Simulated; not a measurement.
# Density of states and valence spectrum of GaS trilayer

GaS trilayer; a = 3.585 Å in the plane. Computed with PBEsol (a plane-wave cutoff of 420 eV and 12 × 12 × 1 k-points). Each shell's density of states is weighted with its atomic cross section and its angular factor (linearly polarised light, analyser at 30°) and broadened (Gaussian of 0.2 eV, Lorentzian of 0.1 eV growing by 0.05 eV per eV of depth). Atoms further below the surface count less.

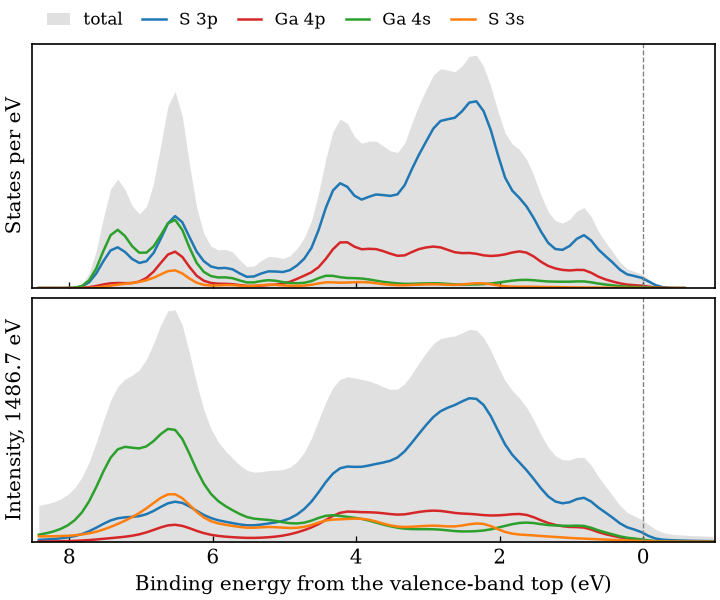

Of the filled states in the plot 62 % are S 3p, but they give 44 % of the intensity that these states yield at 1486.7 eV, since their cross section per electron is small. In the plot the spectrum peaks at 2.4 eV (S 3p, 67 %), 4.1 eV (S 3p, 46 %) and 6.5 eV (Ga 4s, 48 %). Another strong line lies outside the plot: Ga 3d at 14.7 eV. Measured levels of such inner shells lie deeper. With the lifetime broadening chosen here, its tail reaches into the plot and counts in the shares.

The levels are Kohn–Sham ones, so measured peaks can lie elsewhere, and satellites and background are missing.

Run time: 20 s on 4 threads of Intel Xeon 6975P-C (Granite Rapids), shared host (SCF, states at listed k-points, fields at the nuclei and DOS, PBEsol, GaS, 12 atoms, k-mesh 12×12×1, cutoff 420 eV).
